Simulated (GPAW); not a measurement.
# Cost against accuracy in the optics of BaTiO3

How far do the settings move the optical read-outs of BaTiO3?

Main program and level: GPAW 26.7.0; DFT, LDA, plane-wave PAW (GPAW data sets), scalar-relativistic, RPA, optical limit.

## (1) Set-up

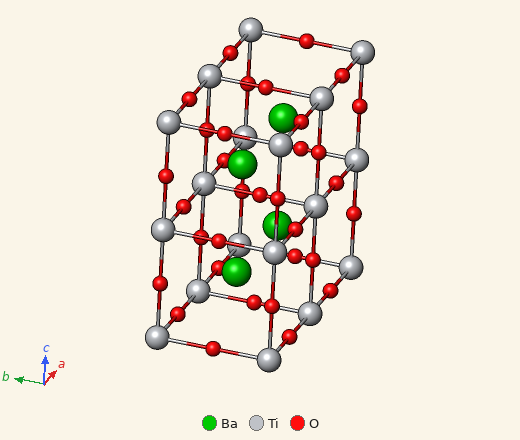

The cell as given, from a free direction (barium green, titanium light grey, oxygen red). 2×1×2 cells are drawn. Some periodic images of atoms are drawn too.

As a file:

```
Ba Ti O
1.0
     4.00600    0.00000    0.00000
     0.00000    4.00600    0.00000
     0.00000    0.00000    4.00600
Ba Ti O
1 1 3
Cartesian
  2.0030 2.0030 2.0030
  0.0000 0.0000 0.0000
  0.0000 0.0000 2.0030
  0.0000 2.0030 0.0000
  2.0030 0.0000 0.0000
```

## (2) Bands for the response

The response needs many more empty bands than the density does.

This step: DFT, LDA, plane-wave PAW (GPAW data sets), scalar-relativistic, bands at fixed density (GPAW 26.7.0).

The input, nscf.py:

```python
from ase.dft.bandgap import bandgap
from gpaw import GPAW, FermiDirac

calc = GPAW('gs.gpw').fixed_density(kpts={'size': (8, 8, 8), 'gamma': True}, nbands=74, convergence={'bands': 68},
                                    occupations=FermiDirac(0.001), txt='nscf.txt')
print('gap (eV)', bandgap(calc, output=None)[0])
print('direct gap (eV)', bandgap(calc, direct=True, output=None)[0])
print('top band over the Fermi level (eV)', min(calc.get_eigenvalues(kpt=k)[67] for k in range(len(calc.get_ibz_k_points()))) - calc.get_fermi_level())
calc.write('full.gpw', mode='all')
```

Launch:

```sh
$ OMP_NUM_THREADS=1 python nscf.py
```

Numbers of over 12 decimals in the logs are rounded to 6 here.

The log of the run:

```text
Diagonalizing LCAO Hamiltonian
Converting LCAO to pw mode
convergence criteria:
- Maximum integral of absolute [eigenst]ate change: 4e-08 eV^2 / valence electron
maximum number of iterations: 150

SCF iterations
|iter     |      energy | eigst |  dens |
|iter:   1||             | +3.53 |       |
|iter:   2||             | +2.37 |       |
|iter:   3||             | +1.31 |       |
[...]
|iter:  17||             | -6.88 |       |
|iter:  18||             | -7.27 |       |
|iter:  19||             | -7.65c|       |
SCF steps: 19
  __  _  _
 | _ |_)|_||  |
 |__||  | ||/\| - 26.7.0

Versions:
  Python: 3.12.14
  ASE:    3.29.0
  Numpy:  2.5.5
  Scipy:  1.18.1
  Libxc:  7.0.0

Input parameters:
  mode=PW(ecut=500.0),
  convergence={'bands': 68},
  gpts=array([21, 21, 21]),
  kpts=MonkhorstPack(size=(8, 8, 8), gamma=True),
  maxiter=150,
  nbands=74,
  occupations=Occupations(name='fermi-dirac', width=0.001, fixmagmom=False),
  parallel={},
  xc=XC(name='LDA')

--- standard output ---
gap (eV) 1.692037
direct gap (eV) 1.825307
top band over the Fermi level (eV) 37.722449
```

The job ended after 2.4 min (1 thread of Arm Neoverse V1, shared host; peak memory 0.25 GiB).

This step gave:

* gap on the k-mesh: 1.692 eV
* direct gap on the mesh: 1.825 eV

## (3) Dielectric function, RPA

Transitions between filled and empty bands, summed over the zone, give the optical response, so mesh, band count and broadening shape it.

The induced potential is part of this response.

This step: DFT, LDA, plane-wave PAW (GPAW data sets), scalar-relativistic, RPA, optical limit (GPAW 26.7.0).

The input, df.py:

```python
from gpaw.response.df import DielectricFunction

df = DielectricFunction('full.gpw', frequencies={'type': 'nonlinear', 'domega0': 0.03, 'omega2': 8},
                        ecut=50,
                        eta=0.15,
                        nbands=68,
                        txt='df.txt')
for direction in ['x']:
    df.get_dielectric_function(xc='RPA', direction=direction, filename=f'df_{direction}.csv')
```

Launch:

```sh
$ OMP_NUM_THREADS=1 python df.py
```

The log of the run:

```text
Using integrator: PointIntegrator
NonLinearFrequencyDescriptor(from 0.000 to 99.342 eV, 540 points)
Nonperiodic BCs:  [False False False]
Using integrator: PointIntegrator
NonLinearFrequencyDescriptor(from 0.000 to 99.342 eV, 540 points)
Nonperiodic BCs:  [False False False]

Calculating chi0 body with:
    Ground state adapter containing:
    Number of spins: 1
    Number of kpoints: 512
    Number of irreducible kpoints: 35
    Number of completely occupied states: 20
    Number of partially occupied states: 20

    Linear response parametrization:
    q_c: [0.0, 0.0, 0.0]
[...]
Calculating chi0 optical extensions with:
    Ground state adapter containing:
    Number of spins: 1
    Number of kpoints: 512
    Number of irreducible kpoints: 35
    Number of completely occupied states: 20
    Number of partially occupied states: 20

    Linear response parametrization:
    Number of frequency points: 540
    Planewave cutoff: 50.0
    Number of bands: 68
    Number of planewaves: 57
    Broadening (eta): 0.15
Integrating chi0 head and wings.

Symmetries of q_c:
    Direct symmetries (Uq -> q): 48
    Indirect symmetries (TUq -> q): 0
In total 48 allowed symmetries.

35 groups of equivalent kpoints. 93.1640625% reduction.

Integral kind: spectral function wings
```

The job ended after 20 s (1 thread; peak memory 0.36 GiB).

Read-outs, printed or worked out from the files:

- electronic dielectric constant ε∞, mean over x, y and z (by symmetry where fewer were run): 6.321
- main peak of Im epsilon, first axis: 3.957 eV

Values under the direct gap are tails of Lorentzian lines. The Im ε, E ∥ x by photon energy; read off at these points:

```
photon energy (eV)  Im ε, E ∥ x
               0.0            0
               1.0       0.0981
               2.0        0.890
               3.0         3.70
               3.3         5.24
               4.0         7.29
               5.0         3.77
               6.0         3.17
               7.0         4.50
               7.3         4.94
               8.0         3.86
               9.0         4.85
              10.0         3.75
              11.0         2.55
              12.0         1.75
              13.0        0.951
```

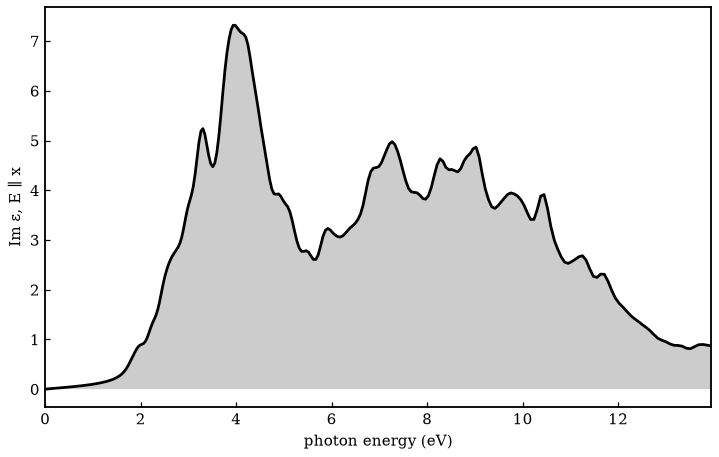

Im ε, E ∥ x against photon energy.

The most distinct maxima of the Im ε, E ∥ x lie at 3.94, 7.27 and 9.02 eV, the highest at 3.94 eV. 

## (4) Scissors of 0.4 eV

The gap is opened by hand; the transitions move up and the static response falls.

Changes to df.py since step 3:

```diff
@@ -6,2 +6,3 @@
                         nbands=68,
+                        eshift=0.4,
                         txt='df.txt')
```

Launch:

```sh
$ OMP_NUM_THREADS=1 python df.py
```

The log of the run:

```text
Using integrator: PointIntegrator
NonLinearFrequencyDescriptor(from 0.000 to 99.342 eV, 540 points)
Nonperiodic BCs:  [False False False]
Using integrator: PointIntegrator
NonLinearFrequencyDescriptor(from 0.000 to 99.342 eV, 540 points)
Nonperiodic BCs:  [False False False]

Calculating chi0 body with:
    Ground state adapter containing:
    Number of spins: 1
    Number of kpoints: 512
    Number of irreducible kpoints: 35
    Number of completely occupied states: 20
    Number of partially occupied states: 20

    Linear response parametrization:
    q_c: [0.0, 0.0, 0.0]
[...]
Calculating chi0 optical extensions with:
    Ground state adapter containing:
    Number of spins: 1
    Number of kpoints: 512
    Number of irreducible kpoints: 35
    Number of completely occupied states: 20
    Number of partially occupied states: 20

    Linear response parametrization:
    Number of frequency points: 540
    Planewave cutoff: 50.0
    Number of bands: 68
    Number of planewaves: 57
    Broadening (eta): 0.15
Integrating chi0 head and wings.

Symmetries of q_c:
    Direct symmetries (Uq -> q): 48
    Indirect symmetries (TUq -> q): 0
In total 48 allowed symmetries.

35 groups of equivalent kpoints. 93.1640625% reduction.

Integral kind: spectral function wings
```

It took 20 s on 1 thread; peak memory 0.36 GiB.

This step gave:

* electronic dielectric constant ε∞, mean over x, y and z (by symmetry where fewer were run): 5.954
* main peak of Im epsilon, first axis: 4.358 eV

The runs together. Im ε against photon energy; read off at these points:

```
photon energy (eV)  base run  scissors of 0.4 eV
               0.0         0                   0
               1.0    0.0981              0.0654
               2.0     0.890               0.310
               3.0      3.70                2.56
               3.3      5.24                3.25
               4.0      7.29                4.82
               4.4      6.01                7.31
               5.0      3.77                4.80
               6.0      3.17                2.64
               7.0      4.50                3.52
               7.3      4.94                4.45
               7.7      3.96                4.94
               8.0      3.86                4.07
               9.0      4.85                4.39
              10.0      3.75                3.82
              11.0      2.55                3.24
              12.0      1.75                2.29
              13.0     0.951                1.23
```

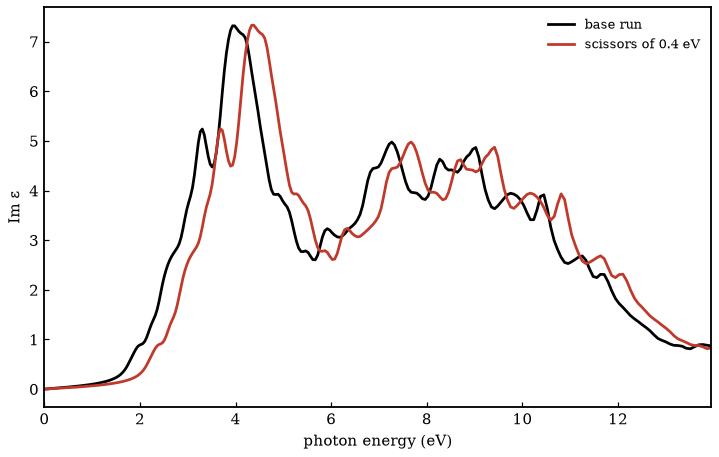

Im ε, plotted against photon energy.

ε∞ goes from 6.32 to 5.95 and the main peak goes from 3.96 to 4.36 eV, at about the same cost with the bands' step included (this step alone took 20 s, against 20 s).

## (5) Scissors of 0.8 eV

Changes to df.py since step 4:

```diff
@@ -6,3 +6,3 @@
                         nbands=68,
-                        eshift=0.4,
+                        eshift=0.8,
                         txt='df.txt')
```

Launch:

```sh
$ OMP_NUM_THREADS=1 python df.py
```

The log of the run:

```text
Using integrator: PointIntegrator
NonLinearFrequencyDescriptor(from 0.000 to 99.342 eV, 540 points)
Nonperiodic BCs:  [False False False]
Using integrator: PointIntegrator
NonLinearFrequencyDescriptor(from 0.000 to 99.342 eV, 540 points)
Nonperiodic BCs:  [False False False]

Calculating chi0 body with:
    Ground state adapter containing:
    Number of spins: 1
    Number of kpoints: 512
    Number of irreducible kpoints: 35
    Number of completely occupied states: 20
    Number of partially occupied states: 20

    Linear response parametrization:
    q_c: [0.0, 0.0, 0.0]
[...]
Calculating chi0 optical extensions with:
    Ground state adapter containing:
    Number of spins: 1
    Number of kpoints: 512
    Number of irreducible kpoints: 35
    Number of completely occupied states: 20
    Number of partially occupied states: 20

    Linear response parametrization:
    Number of frequency points: 540
    Planewave cutoff: 50.0
    Number of bands: 68
    Number of planewaves: 57
    Broadening (eta): 0.15
Integrating chi0 head and wings.

Symmetries of q_c:
    Direct symmetries (Uq -> q): 48
    Indirect symmetries (TUq -> q): 0
In total 48 allowed symmetries.

35 groups of equivalent kpoints. 93.1640625% reduction.

Integral kind: spectral function wings
```

Wall time 20 s (1 thread); peak memory 0.36 GiB.

This step gave:

* electronic dielectric constant ε∞, mean over x, y and z (by symmetry where fewer were run): 5.644
* main peak of Im epsilon, first axis: 4.760 eV

The runs together. Table of Im ε by photon energy; read off at these points:

```
photon energy (eV)  base run  scissors of 0.8 eV
               0.0         0                   0
               1.0    0.0981              0.0472
               2.0     0.890               0.152
               3.0      3.70                1.22
               3.3      5.24                2.25
               4.0      7.29                4.83
               4.7      4.22                7.27
               5.0      3.77                7.07
               6.0      3.17                3.28
               7.0      4.50                3.08
               7.3      4.94                3.35
               8.0      3.86                4.91
               9.0      4.85                4.48
              10.0      3.75                4.11
              11.0      2.55                3.42
              12.0      1.75                2.67
              13.0     0.951                1.55
```

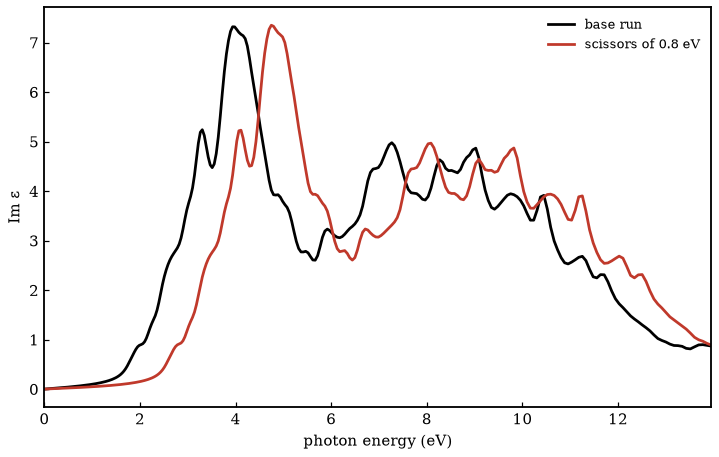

Im ε against photon energy.

ε∞ goes from 6.32 to 5.64 and the main peak goes from 3.96 to 4.76 eV, at about the same cost with the bands' step included (this step alone took 20 s, against 20 s).

## (6) Scissors of 1.2 eV

A scissors shift moves all empty bands up rigidly, as a cheap stand-in for the quasiparticle correction.

Changes to df.py since step 5:

```diff
@@ -6,3 +6,3 @@
                         nbands=68,
-                        eshift=0.8,
+                        eshift=1.2,
                         txt='df.txt')
```

Launch:

```sh
$ OMP_NUM_THREADS=1 python df.py
```

The log of the run:

```text
Using integrator: PointIntegrator
NonLinearFrequencyDescriptor(from 0.000 to 99.342 eV, 540 points)
Nonperiodic BCs:  [False False False]
Using integrator: PointIntegrator
NonLinearFrequencyDescriptor(from 0.000 to 99.342 eV, 540 points)
Nonperiodic BCs:  [False False False]

Calculating chi0 body with:
    Ground state adapter containing:
    Number of spins: 1
    Number of kpoints: 512
    Number of irreducible kpoints: 35
    Number of completely occupied states: 20
    Number of partially occupied states: 20

    Linear response parametrization:
    q_c: [0.0, 0.0, 0.0]
[...]
Calculating chi0 optical extensions with:
    Ground state adapter containing:
    Number of spins: 1
    Number of kpoints: 512
    Number of irreducible kpoints: 35
    Number of completely occupied states: 20
    Number of partially occupied states: 20

    Linear response parametrization:
    Number of frequency points: 540
    Planewave cutoff: 50.0
    Number of bands: 68
    Number of planewaves: 57
    Broadening (eta): 0.15
Integrating chi0 head and wings.

Symmetries of q_c:
    Direct symmetries (Uq -> q): 48
    Indirect symmetries (TUq -> q): 0
In total 48 allowed symmetries.

35 groups of equivalent kpoints. 93.1640625% reduction.

Integral kind: spectral function wings
```

Elapsed: 20 s, on 1 thread; peak memory 0.36 GiB.

Read-outs, printed or worked out from the files:

```
electronic dielectric constant ε∞, mean over x, y and z (by symmetry where fewer were run) : 5.380
main peak of Im epsilon, first axis                                                        : 5.162 eV
```

The runs together. The Im ε by photon energy; read off at these points:

```
photon energy (eV)  base run  scissors of 1.2 eV
               0.0         0                   0
               1.0    0.0981              0.0357
               2.0     0.890              0.0996
               3.0      3.70               0.613
               3.3      5.24               0.983
               4.0      7.29                2.91
               5.0      3.77                6.73
               5.2      3.27                7.32
               6.0      3.17                3.96
               7.0      4.50                3.00
               7.3      4.94                3.10
               8.0      3.86                4.31
               8.5      4.42                4.93
               9.0      4.85                3.94
              10.0      3.75                4.63
              11.0      2.55                3.94
              12.0      1.75                2.68
              13.0     0.951                2.15
```

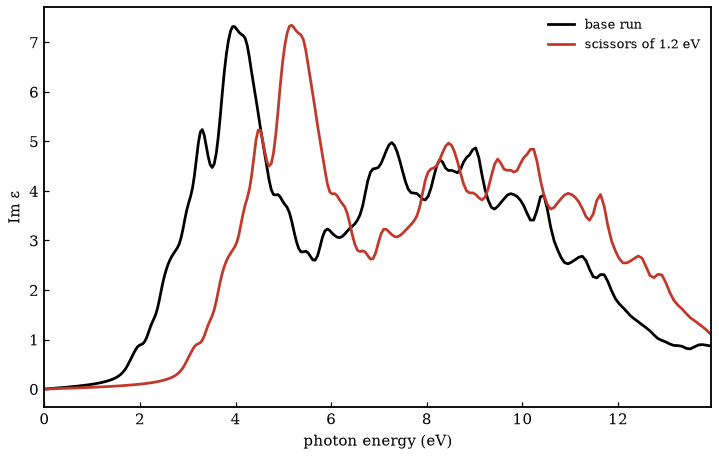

Im ε, plotted against photon energy.

ε∞ goes from 6.32 to 5.38 and the main peak goes from 3.96 to 5.16 eV, at about the same cost with the bands' step included (this step alone took 20 s, against 20 s).

The most distinct maxima of the Im ε (base run) lie at 3.94, 7.27 and 9.02 eV, the highest at 3.94 eV. 

## (7) Scissors of 1.6 eV

Changes to df.py since step 6:

```diff
@@ -6,3 +6,3 @@
                         nbands=68,
-                        eshift=1.2,
+                        eshift=1.6,
                         txt='df.txt')
```

Launch:

```sh
$ OMP_NUM_THREADS=1 python df.py
```

The log of the run:

```text
Using integrator: PointIntegrator
NonLinearFrequencyDescriptor(from 0.000 to 99.342 eV, 540 points)
Nonperiodic BCs:  [False False False]
Using integrator: PointIntegrator
NonLinearFrequencyDescriptor(from 0.000 to 99.342 eV, 540 points)
Nonperiodic BCs:  [False False False]

Calculating chi0 body with:
    Ground state adapter containing:
    Number of spins: 1
    Number of kpoints: 512
    Number of irreducible kpoints: 35
    Number of completely occupied states: 20
    Number of partially occupied states: 20

    Linear response parametrization:
    q_c: [0.0, 0.0, 0.0]
[...]
Calculating chi0 optical extensions with:
    Ground state adapter containing:
    Number of spins: 1
    Number of kpoints: 512
    Number of irreducible kpoints: 35
    Number of completely occupied states: 20
    Number of partially occupied states: 20

    Linear response parametrization:
    Number of frequency points: 540
    Planewave cutoff: 50.0
    Number of bands: 68
    Number of planewaves: 57
    Broadening (eta): 0.15
Integrating chi0 head and wings.

Symmetries of q_c:
    Direct symmetries (Uq -> q): 48
    Indirect symmetries (TUq -> q): 0
In total 48 allowed symmetries.

35 groups of equivalent kpoints. 93.1640625% reduction.

Integral kind: spectral function wings
```

It took 20 s on 1 thread; peak memory 0.36 GiB.

Read-outs, printed or worked out from the files:

- electronic dielectric constant ε∞, mean over x, y and z (by symmetry where fewer were run): 5.151
- main peak of Im epsilon, first axis: 5.565 eV

(Part 1 of 2 ends here.)

[Machine, clock and banner lines and Python warnings are left out of the logs.]

[Logs are printed without paths, hosts, clocks, repeated set-up lines and the standing remarks that a program may print on its own settings, such as how far it seeks lower states.]

[Hosts, paths, dates, database ids (printed as entryN), source tags and the programs' standing remarks are cut or masked in the printed files.]
